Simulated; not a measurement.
# Nuclear frequencies near S₂⁻ on a Cl site in KCl

These are the nuclear frequencies |ν ± A/2| of S₂⁻ on a Cl site in KCl at 317.9 mT, with hyperfine couplings A from density-functional theory. Each nucleus has the field along its three principal axes in turn. A dotted line marks the bare Larmor frequency where the scale includes it. Quadrupole splittings are left out; in a real crystal they shift and divide the lines of ³⁹K further, at times by more than the hyperfine coupling does. Not all nuclei near the centre are drawn. The functional is PBE. Atoms that lie as near to a neighbouring centre as to this one are left out, among them all Cl atoms, whose nuclei therefore don't show.

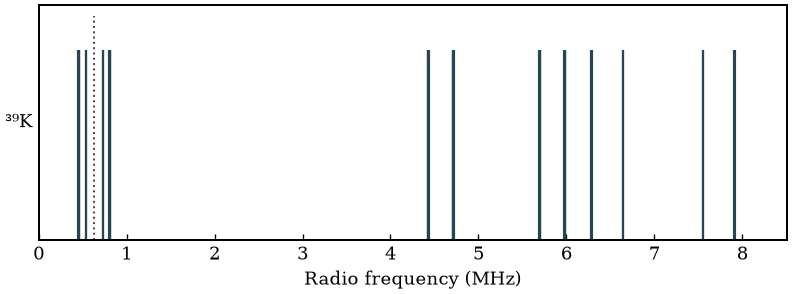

For ³⁹K the nuclear Larmor frequency at this field is 0.63 MHz. The most strongly coupled one drawn (14.6 MHz along its principal axis of largest coupling) gives lines at 6.65 and 7.91 MHz, which lie on both sides of half the coupling and differ by twice the Larmor frequency.

Values given without a source come from calculations.

Measured cost of this study's runs, whether or not they are used above (K8S2Cl7, 17 atoms), on shared hosts:

| program | run | level | k-mesh | cutoff | hardware | wall time |
| --- | --- | --- | --- | --- | --- | --- |
| unnamed code | relaxation of atoms | PBE, spin-polarised | 2×2×2 | 420 eV | 4 threads of Arm Neoverse V1 | 4.9 min |
| unnamed code | SCF | PBE, spin-polarised | 2×2×2 | 420 eV | 4 threads of Arm Neoverse V1 | 33 s |
